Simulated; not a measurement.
**C₃H₈SiTe: single points with varied inputs**

How do the results and run time of C₃H₈SiTe respond when the settings are drawn wide?

Program: an electronic-structure code, Gaussian basis. Level of theory: the settings change from run to run. These are calculated values, not measurements.

### 1 The molecule

An earlier PBE0-D4 in a triple-zeta def2 set relaxation fixed the geometry. Te takes a core potential in def2 sets; no spin-orbit term is included.

SMILES `C=C[Te][SiH2]C`, 13 atoms, charge 0, spin multiplicity 1.

Atoms are counted from 1 here; the program's logs count them from 0.

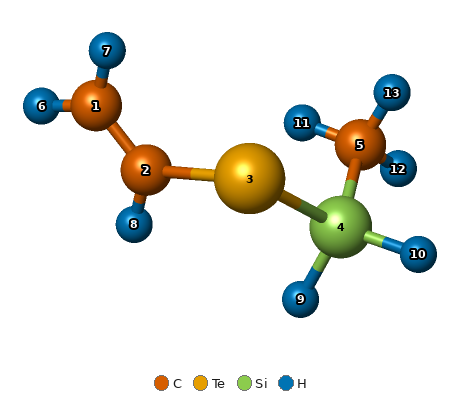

The structure; carbon orange, tellurium amber, silicon green, hydrogen blue; atoms are numbered from 1 in the order of the file.

Coordinates:

```
atom     x (Å)     y (Å)     z (Å)
  C1   0.16652  -0.77331   2.69227
  C2   0.06014  -1.19968   1.44289
 Te3   1.64255  -1.14655   0.05525
 Si4   0.19705  -0.17188  -1.73061
  C5  -0.31936   1.58054  -1.34494
  H6  -0.66142  -0.88441   3.38670
  H7   1.06871  -0.30722   3.07296
  H8  -0.85317  -1.66284   1.08238
  H9  -1.00335  -1.04073  -1.87349
 H10   1.00051  -0.24366  -2.97981
 H11  -0.84738   1.61724  -0.38962
 H12  -0.98432   1.96597  -2.12280
 H13   0.55391   2.23183  -1.27616
```

### 2 BCCD(T)/def2-SVPD

Set apart from the defaults: multiplicity 3, atoms shaken by 0.03 Å, a grid of angular degree 11, relativity set to scalar.

Input file in.yaml:

```yaml
crystal:
  periodic: [false, false, false]
  atoms:
    - {symbol: C, position_ang: [0.160494, -0.800004, 2.704087]}
    - {symbol: C, position_ang: [0.019137, -1.200271, 1.446642]}
    - {symbol: Te, position_ang: [1.695526, -1.171919, -0.002549]}
    - {symbol: Si, position_ang: [0.227221, -0.211788, -1.706603]}
    - {symbol: C, position_ang: [-0.334226, 1.569714, -1.368820]}
    - {symbol: H, position_ang: [-0.663826, -0.932958, 3.460000]}
    - {symbol: H, position_ang: [1.056548, -0.292529, 3.062706]}
    - {symbol: H, position_ang: [-0.863837, -1.703002, 1.097745]}
    - {symbol: H, position_ang: [-0.980538, -1.051119, -1.901717]}
    - {symbol: H, position_ang: [1.027375, -0.289866, -2.955305]}
    - {symbol: H, position_ang: [-0.839113, 1.559555, -0.422088]}
    - {symbol: H, position_ang: [-0.997503, 1.995554, -2.152522]}
    - {symbol: H, position_ang: [0.568072, 2.200655, -1.271167]}
basis:
  gaussian: {orbitals: def2-SVPD, final_grid: {core_spheres: 5, valence_spheres: 4, degree: 11}}
magnetization: {spin_polarized: true, initial_magnetization: 2}
hamiltonian: {xc: {name: HF}, pseudopotentials: {relativity: scalar}}
correlation: {method: bccd_t}
```

Command:

```bash
dft run in.yaml --threads 2 --pin off --events-out ev --progress --plain --max-ram 32768MiB --backend cuda --devices 0, --max-vram 18GiB
```

The log of the run:

```text
Functional definition: HF
  name "HF"
  cite "Fock, Z. Phys. 61, 126 (1930) doi:10.1007/BF01340294"
  parent pbe
  exchange = exact_x
  correlation = 0
1913 factors; integrals over basis functions are off by at most 1.2e-3 eV
mean field evaluation 1: about -18347.6842 eV, gradient 2.6e1 eV
mean field evaluation 2: about -18347.7406 eV, gradient 2.6e1 eV
mean field evaluation 4: about -18352.5925 eV, gradient 3.9e0 eV
mean field evaluation 8: about -18353.1264 eV, gradient 8.0e-1 eV
mean field evaluation 16: about -18353.2574 eV, gradient 2.2e-1 eV
mean field evaluation 32: about -18353.0420 eV, gradient 8.0e-1 eV
mean field evaluation 64: about -18353.2015 eV, gradient 4.3e-1 eV
mean field evaluation 96: about -18346.3540 eV, gradient 1.6e1 eV
mean field evaluation 128: about -18351.6035 eV, gradient 1.3e-1 eV
mean field evaluation 160: about -18351.6305 eV, gradient 2.4e-2 eV
mean field evaluation 192: about -18350.9572 eV, gradient 7.6e-1 eV
mean field evaluation 224: about -18351.3192 eV, gradient 1.6e0 eV
mean field evaluation 256: about -18344.6349 eV, gradient 2.0e1 eV
mean field -18353.25973733 eV, -674.4698550607 hartree, gradient 2.7e-6 eV, S^2 2.106599; 8 other end points of the search recorded, 0 dependent functions left out
determinant -18353.25973733 eV, -674.4698550607 hartree, with singles and doubles -18372.91642512 eV, -675.1922250130 hartree
determinant -18353.14985266 eV, -674.4658168736 hartree, with singles and doubles -18372.22438667 eV, -675.1667930690 hartree
determinant -18352.53705877 eV, -674.4432971132 hartree, with singles and doubles -18372.41037669 eV, -675.1736280763 hartree
determinant -18351.63055638 eV, -674.4099837651 hartree, with singles and doubles -18371.05783882 eV, -675.1239232262 hartree
determinant -18351.62095785 eV, -674.4096310254 hartree, with singles and doubles -18371.59894103 eV, -675.1438083658 hartree
determinant -18353.25973733 eV, -674.4698550607 hartree, with singles and doubles -18372.89426015 eV, -675.1914104654 hartree
determinant -18352.53705877 eV, -674.4432971132 hartree, with singles and doubles -18372.74304728 eV, -675.1858534950 hartree
12 core orbitals not correlated: weight in the atoms' cores, before any rotation towards them, 1.000 or more for the frozen orbitals, at most 0.000 for the correlated occupied ones
reference -18353.25973733 eV, -674.4698550607 hartree; 21, 19 occupied and 150, 152 virtual orbitals, 1913 factors
second order -17.65144229 eV of doubles, -0.00000000 eV of singles
cycle   1  -19.59833831 eV  change    3.6e-2 eV  update   1.7e-2
cycle   2  -19.61192508 eV  change   -1.4e-2 eV  update   8.4e-3
cycle   3  -19.60507438 eV  change    6.9e-3 eV  update   6.5e-3
cycle   4  -19.60337103 eV  change    1.7e-3 eV  update   3.7e-3
cycle   5  -19.60496955 eV  change   -1.6e-3 eV  update   1.8e-3
cycle   6  -19.60476269 eV  change    2.1e-4 eV  update   1.0e-3
cycle   7  -19.60446382 eV  change    3.0e-4 eV  update   7.0e-4
cycle   8  -19.60459003 eV  change   -1.3e-4 eV  update   4.7e-4
cycle   9  -19.60437332 eV  change    2.2e-4 eV  update   2.5e-4
cycle  10  -19.60441085 eV  change   -3.8e-5 eV  update   1.4e-4
cycle  11  -19.60441797 eV  change   -7.1e-6 eV  update   8.5e-5
cycle  12  -19.60437419 eV  change    4.4e-5 eV  update   5.7e-5
cycle  13  -19.60440735 eV  change   -3.3e-5 eV  update   3.8e-5
perturbative correction -0.80893838 eV, -0.0297279372 hartree
Total energy: -18373.67308306 eV, -675.2200316796 hartree
Relativity: scalar
```

Wall time 40 s (1 × H100 (card shared with other runs) with 2 threads of AMD EPYC 7R13, shared host); peak host memory 1.6 GiB.

⟨S²⟩ 2.107. The spin excess of 0.11 shows a contaminated determinant.

### 3 SVWN5/def2-TZVPD

This run has multiplicity 3.

Input file in.yaml:

```yaml
crystal:
  periodic: [false, false, false]
  atoms:
    - {symbol: C, position_ang: [0.166519, -0.773310, 2.692266]}
    - {symbol: C, position_ang: [0.060136, -1.199676, 1.442891]}
    - {symbol: Te, position_ang: [1.642550, -1.146549, 0.055248]}
    - {symbol: Si, position_ang: [0.197054, -0.171875, -1.730606]}
    - {symbol: C, position_ang: [-0.319362, 1.580538, -1.344940]}
    - {symbol: H, position_ang: [-0.661421, -0.884415, 3.386696]}
    - {symbol: H, position_ang: [1.068713, -0.307219, 3.072960]}
    - {symbol: H, position_ang: [-0.853169, -1.662842, 1.082376]}
    - {symbol: H, position_ang: [-1.003348, -1.040735, -1.873492]}
    - {symbol: H, position_ang: [1.000511, -0.243664, -2.979815]}
    - {symbol: H, position_ang: [-0.847377, 1.617244, -0.389620]}
    - {symbol: H, position_ang: [-0.984317, 1.965972, -2.122801]}
    - {symbol: H, position_ang: [0.553911, 2.231831, -1.276164]}
basis:
  gaussian: {orbitals: def2-TZVPD}
magnetization: {spin_polarized: true, initial_magnetization: 2}
hamiltonian: {xc: {name: SVWN5}}
```

The command is unchanged.

The log of the run:

```text
Functional definition: SVWN5
  name "SVWN5"
  cite "Dirac, Proc. Camb. Phil. Soc. 26, 376 (1930) doi:10.1017/S0305004100016108"
  cite "Slater, Phys. Rev. 81, 385 (1951) doi:10.1103/PhysRev.81.385"
  cite "Vosko, Wilk & Nusair, Can. J. Phys. 58, 1200 (1980) doi:10.1139/p80-159"
  exchange = slater_x
  correlation = vwn5_c
1654 factors; their error is unknown
mean field evaluation 1: about -18304.5660 eV, gradient 8.0e1 eV
mean field evaluation 2: about -17956.9911 eV, gradient 1.8e2 eV
mean field evaluation 4: about -18321.3449 eV, gradient 4.9e1 eV
mean field evaluation 8: about -18337.5912 eV, gradient 2.4e0 eV
mean field evaluation 16: about -18337.5989 eV, gradient 1.3e-1 eV
mean field evaluation 32: about -18337.5990 eV, gradient 2.5e-5 eV
mean field evaluation 64: about -18336.1574 eV, gradient 3.2e0 eV
mean field -18337.59903936 eV, -673.8943350255 hartree, gradient 8.7e-6 eV, S^2 2.001798; 8 other end points of the search recorded, 0 dependent functions left out
reference -18337.59912482 eV, -673.8943381659 hartree; 33, 31 occupied and 252, 254 virtual orbitals, 1654 factors
Total energy: -18337.59912482 eV, -673.8943381659 hartree
```

Run time: 17 s. Hardware: 1 × H100 (card shared with other runs) with 2 threads of AMD EPYC 7R13, shared host; peak host memory 0.9 GiB.

⟨S²⟩ 2.002.

### 4 revPBE0/def2-mTZVP

Set apart from the defaults: atoms shaken by 0.15 Å, the search for lower states set to full.

Input file in.yaml:

```yaml
crystal:
  periodic: [false, false, false]
  atoms:
    - {symbol: C, position_ang: [0.119101, -1.011722, 2.563107]}
    - {symbol: C, position_ang: [0.149064, -1.214748, 1.324103]}
    - {symbol: Te, position_ang: [1.697023, -1.231586, 0.222411]}
    - {symbol: Si, position_ang: [0.089305, -0.143204, -1.738695]}
    - {symbol: C, position_ang: [-0.279964, 1.794633, -1.239791]}
    - {symbol: H, position_ang: [-0.706154, -1.166032, 3.570321]}
    - {symbol: H, position_ang: [0.735923, -0.200204, 2.992211]}
    - {symbol: H, position_ang: [-0.895344, -1.546401, 0.569851]}
    - {symbol: H, position_ang: [-1.210337, -0.976438, -1.874930]}
    - {symbol: H, position_ang: [1.037314, -0.494709, -2.864840]}
    - {symbol: H, position_ang: [-0.663117, 1.513477, -0.749279]}
    - {symbol: H, position_ang: [-0.944287, 1.833865, -2.039437]}
    - {symbol: H, position_ang: [0.704750, 2.211253, -1.212849]}
basis:
  gaussian: {orbitals: def2-mTZVP}
hamiltonian: {xc: {name: revPBE0}}
scf: {lower_state_search: full}
output: {forces: true}
```

Command:

```bash
dft run in.yaml --threads 2 --pin off --events-out ev --progress --plain --max-ram 32768MiB --backend cpu
```

The log of the run:

```text
Functional definition: revPBE0
  name "revPBE0"
  cite "Zhang & Yang, Phys. Rev. Lett. 80, 890 (1998) doi:10.1103/PhysRevLett.80.890"
  cite "Adamo & Barone, J. Chem. Phys. 110, 6158 (1999) doi:10.1063/1.478522"
  cite "Perdew, Burke & Ernzerhof, Phys. Rev. Lett. 77, 3865 (1996) doi:10.1103/PhysRevLett.77.3865"
  parameter a = 0.25
  parameter kappa = 1.245
  parameter beta = 0.06672455060314922
  exchange = (1 - a)*pbe_x(kappa = kappa, mu = beta*pi^2/3) + a*exact_x
  correlation = pbe_c(beta = beta)
1414 factors; integrals over basis functions are off by at most 1.2e-3 eV
mean field evaluation 1: about -18380.6594 eV, gradient 9.1e1 eV
mean field evaluation 2: about -18380.9758 eV, gradient 9.1e1 eV
mean field evaluation 4: about -18394.6298 eV, gradient 4.2e1 eV
mean field evaluation 8: about -18400.4184 eV, gradient 1.1e0 eV
mean field evaluation 16: about -18400.4508 eV, gradient 1.3e-3 eV
mean field -18400.45080403 eV, -676.2040947747 hartree, gradient 6.8e-5 eV, S^2 0.000000; 0 other end points of the search recorded, 0 dependent functions left out
the calculation of the forces begins
reference -18400.45085206 eV, -676.2040965395 hartree; 32, 32 occupied and 107, 107 virtual orbitals, 1414 factors
Total energy: -18400.45085206 eV, -676.2040965395 hartree
Atom 0 at     0.119101    -1.011722     2.563107 Å, force    -2.410855     2.661700     9.147216 eV/Å
Atom 1 at     0.149064    -1.214748     1.324103 Å, force    -7.262979    -2.356880    -4.520276 eV/Å
Atom 2 at     1.697023    -1.231586     0.222411 Å, force     3.038731     1.005511    -4.066088 eV/Å
Atom 3 at     0.089305    -0.143204    -1.738695 Å, force     1.723740    -0.611653     0.576530 eV/Å
Atom 4 at    -0.279964     1.794633    -1.239791 Å, force    29.319416    15.653788   -38.670563 eV/Å
Atom 5 at    -0.706154    -1.166032     3.570321 Å, force     1.625089    -0.037307    -3.799148 eV/Å
Atom 6 at     0.735923    -0.200204     2.992211 Å, force     0.943924    -1.149378    -0.159124 eV/Å
Atom 7 at    -0.895344    -1.546401     0.569851 Å, force     2.745433     0.283505     2.931095 eV/Å
Atom 8 at    -1.210337    -0.976438    -1.874930 Å, force     0.731357     0.595132     0.201466 eV/Å
Atom 9 at     1.037314    -0.494709    -2.864840 Å, force    -0.560930     0.447046    -0.072038 eV/Å
Atom 10 at    -0.663117     1.513477    -0.749279 Å, force   -28.826294   -19.255181    40.158851 eV/Å
Atom 11 at    -0.944287     1.833865    -2.039437 Å, force    -0.790714     1.931590    -2.023792 eV/Å
Atom 12 at     0.704750     2.211253    -1.212849 Å, force    -0.275918     0.832126     0.295871 eV/Å
Dipole moment:    -0.208141     0.274639    -0.225577 e Å
```

It took 13 s on 2 threads of AMD EPYC 7R13, shared host.

Largest force 53.051 eV/Å, dipole 1.98 D.

(Continued in part 2 of 2.)
